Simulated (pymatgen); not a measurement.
# Indexing a cubic powder pattern

The plot shows the powder lines of a cubic crystal, for Cu Kα₁ radiation (1.5406 Å). The first seven lines stand at 2θ = 36.89°, 42.86°, 62.22°, 74.58°, 78.51°, 93.88° and 105.54°. What is the lattice, and how long is the edge of its cell?

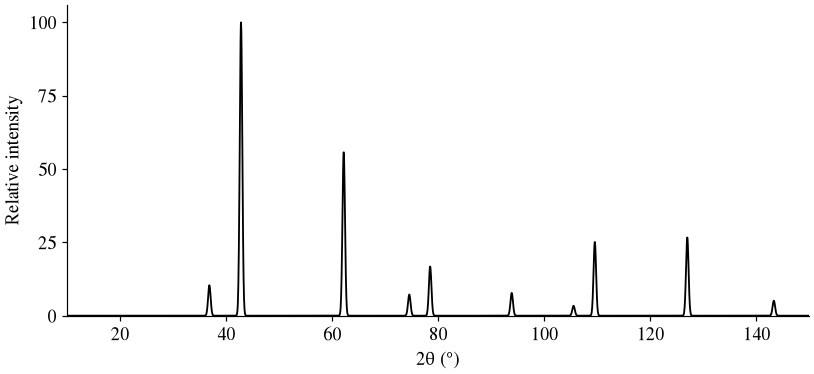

**Answer.**

For a cubic cell sin² θ = λ²(h² + k² + l²)/(4a²), so the values of sin² θ stand to each other as sums of three squares. Divided by the first they become whole only when multiplied by 3:

| 2θ (°) | sin² θ | ratio to the first | × 3 | hkl | a (Å) |
| --- | --- | --- | --- | --- | --- |
| 36.89 | 0.10011 | 1.000 | 3 | 111 | 4.217 |
| 42.86 | 0.13349 | 1.334 | 4 | 200 | 4.217 |
| 62.22 | 0.26696 | 2.667 | 8 | 220 | 4.217 |
| 74.58 | 0.36705 | 3.667 | 11 | 311 | 4.217 |
| 78.51 | 0.40040 | 4.000 | 12 | 222 | 4.217 |
| 93.88 | 0.53383 | 5.333 | 16 | 400 | 4.217 |
| 105.54 | 0.63396 | 6.333 | 19 | 331 | 4.217 |

The sums 3, 4, 8, 11, 12, 16, 19 belong to indices that are all even or all odd ((111), (200), (220), (311), (222), (400), (331)), which marks a face-centred lattice. Each line then gives a = λ√(h² + k² + l²)/(2 sin θ); the mean is 4.217 Å. The pattern is a simulation for MgO, whose cell in it measures 4.217 Å. Lines under 2 % of the strongest are left out.

Measured cost: 2.6 s on 1 thread of Arm Neoverse N1, shared host (pymatgen, X-ray powder pattern, MgO).
